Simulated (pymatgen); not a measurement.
# Neutron powder lines of SmCrGe₃

SmCrGe₃ is hexagonal, space group P6₃/mmc (No. 194). This is a computed pattern, not a measured one: kinematic neutron intensities for neutrons of 2.0775 Å from 0° to 85°, with B factors of 0.7 to 0.9 Å², nuclear scattering alone. Lines under 1 % of the strongest are left out.

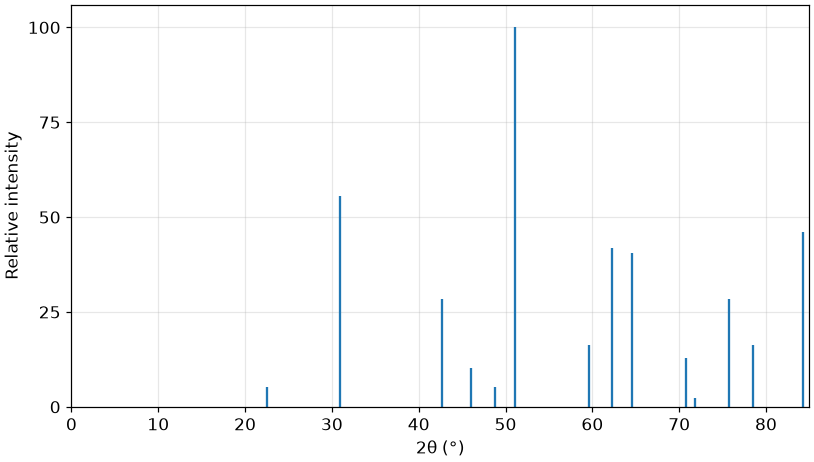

**How many lines reach a fifth of the strongest?** Seven: at 31.0°, 42.6°, 51.1°, 62.3°, 64.6°, 75.8° and 84.3°.

**Which spacing of lattice planes gives the strongest line?** d = λ / (2 sin θ) = 2.0775 / (2 × sin 25.550°) = 2.408 Å; the planes are (201).

**Where would the line at 42.64° stand with neutrons of 2.4 Å?** The spacing stays at 2.857 Å, so sin θ = 2.4 / (2 × 2.857) = 0.4200 and 2θ = 49.7°.

**(210) stands at 62.32° and (002) at 42.64°. What are a and c of this hexagonal cell?** (210) gives a = d√(4(h² + hk + k²)/3) = 2.008 × 3.055 = 6.13 Å; (002) gives c = 2d = 2 × 2.857 = 5.71 Å.

Run time: 1.5 s on 1 thread of Arm Neoverse V1, shared host (pymatgen, neutron powder pattern, SmCrGe3).
